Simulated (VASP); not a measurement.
# Infrared lines of MoS₂

MoS₂, hexagonal, space group P6₃/mmc (No. 194), with a = 3.123 Å and c = 12.067 Å. The modes were computed with LDA in VASP (12 × 12 × 4 k-points), at the computed lattice constants. Each line is drawn with a width of 6 cm⁻¹, chosen for the plot; the lines are those of transverse modes, and the longitudinal ones of polar modes lie higher.

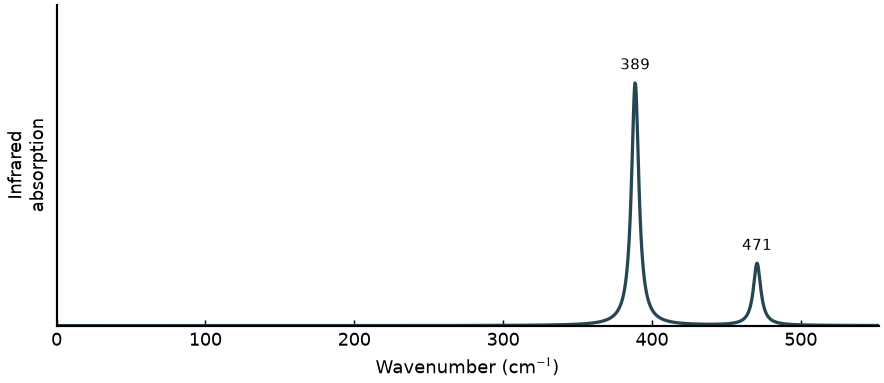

The primitive cell has six atoms, so there are 15 optical modes at the zone centre; they fall on ten frequencies. The strongest infrared line is the one at 388.8 cm⁻¹.

| frequency (cm⁻¹) | modes | infrared (strongest = 100) |
| --- | --- | --- |
| 36.3 | 2 | 0 |
| 55.6 | 1 | 0 |
| 287.4 | 2 | 0 |
| 290.4 | 2 | 0 |
| 388.2 | 2 | 0 |
| 388.8 | 2 | 100 |
| 408.7 | 1 | 0 |
| 412.8 | 1 | 0 |
| 470.7 | 1 | 26 |
| 475.3 | 1 | 0 |

Measured cost: 20 min on 8 MPI ranks of AMD EPYC 7R43 (Zen 3), shared host (VASP, DFPT phonons and dielectric response, LDA, MoS2, 6 atoms, k-mesh 12×12×4, cutoff 500 eV).
